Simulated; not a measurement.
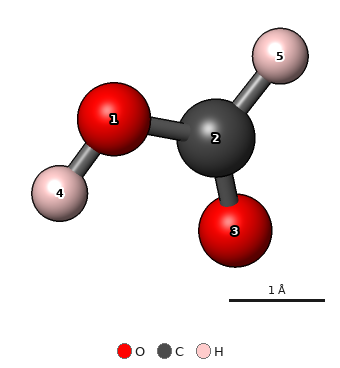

*The structure as given in the input (ball-and-stick view, seen at a tilt; atoms are numbered from 1 in the order of the input).*

**Single-point calculation of CH2O2**

- system: CH2O2
- method: RHF-CCSD(T), frozen core/def2-TZVPPD

The input adds 5 ghost centres (basis functions without nuclei or electrons, not drawn) at the places of a partner molecule, so the energy is that in the basis of the pair. The geometry: rigid move from PBE0-D4/def2-TZVP.

Log:
```
Functional definition: HF
  name "HF"
  cite "Fock, Z. Phys. 61, 126 (1930) doi:10.1007/BF01340294"
  parent pbe
  exchange = exact_x
  correlation = 0
1539 factors; integrals over basis functions are off by at most 1.3e-3 eV
mean field evaluation 1: about -5135.9442 eV, gradient 4.1e1 eV
mean field evaluation 2: about -5135.9463 eV, gradient 4.1e1 eV
mean field evaluation 4: about -5138.8740 eV, gradient 3.5e0 eV
mean field evaluation 8: about -5138.9171 eV, gradient 4.3e-1 eV
mean field evaluation 16: about -5138.8713 eV, gradient 3.5e0 eV
mean field -5138.91875741 eV, -188.8517810504 hartree, gradient 2.2e-6 eV, S^2 0.000000; 0 other end points of the search recorded, 0 dependent functions left out
3 core orbitals not correlated: weight in the atoms' cores, before any rotation towards them, 1.000 or more for the frozen orbitals, at most 0.000 for the correlated occupied ones
reference -5138.91875741 eV, -188.8517810504 hartree; 9, 9 occupied and 255, 255 virtual orbitals, 1539 factors
second order -17.15367265 eV of doubles, -0.00000000 eV of singles
cycle   1  -16.74974712 eV  change    4.0e-1 eV  update   1.0e-1
cycle   2  -17.19452460 eV  change   -4.4e-1 eV  update   3.2e-2
cycle   3  -17.30648662 eV  change   -1.1e-1 eV  update   1.6e-2
cycle   4  -17.28877319 eV  change    1.8e-2 eV  update   4.1e-3
cycle   5  -17.28679221 eV  change    2.0e-3 eV  update   1.8e-3
cycle   6  -17.28767802 eV  change   -8.9e-4 eV  update   5.3e-4
cycle   7  -17.28743271 eV  change    2.5e-4 eV  update   1.9e-4
cycle   8  -17.28732195 eV  change    1.1e-4 eV  update   6.1e-5
cycle   9  -17.28733673 eV  change   -1.5e-5 eV  update   2.5e-5
cycle  10  -17.28734470 eV  change   -8.0e-6 eV  update   1.0e-5
```

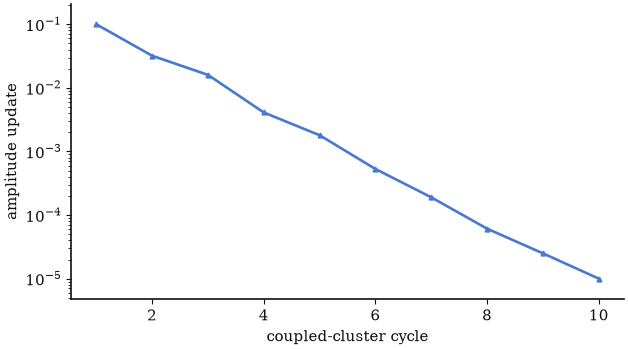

*Convergence of the coupled-cluster equations: amplitude update against the coupled-cluster cycle.*

The residual falls at every step.

```
perturbative correction -0.71933871 eV, -0.0264352099 hartree
Total energy: -5156.92544081 eV, -189.5135144603 hartree
```

This output came from the following input.

Input file:
```yaml
crystal:
  periodic: [false, false, false]
  atoms:
    - {symbol: O, position_ang: [-1.031950, -0.009664, 1.558680]}
    - {symbol: C, position_ang: [0.280397, 0.084079, 1.754499]}
    - {symbol: O, position_ang: [1.107084, 0.128606, 0.889987]}
    - {symbol: H, position_ang: [-1.183719, -0.031968, 0.598140]}
    - {symbol: H, position_ang: [0.500567, 0.114914, 2.830821]}
basis:
  gaussian:
    orbitals: "def2-TZVPPD.json"
    ghost_atoms:
      - {symbol: Si, position_ang: [0.103080, -0.068574, -1.842323]}
      - {symbol: H, position_ang: [0.866639, -1.281490, -1.472438]}
      - {symbol: H, position_ang: [0.902522, 1.162723, -1.656996]}
      - {symbol: H, position_ang: [-1.133352, 0.011802, -1.009235]}
      - {symbol: H, position_ang: [-0.342227, -0.170707, -3.257045]}
correlation: {method: ccsd_t}
```

Command:
```bash
dft run in.yaml --threads 4 --pin off --events-out ev --progress --plain --max-ram 9574MiB
```

Results in brief:

```csv
quantity,value
outcome,converged
total energy,−5156.9254 eV
mean-field energy,−5138.9188 eV
CCSD correlation,−17.2873 eV
(T) correction,−0.7193 eV
T1 diagnostic,0.017
SCF solution under orbital rotations,stable
hardware,"4 threads of AMD EPYC, 31 GiB of memory available, shared host"
wall time,71 s (CPU time 4.6 min)
peak memory,6.8 GiB
```
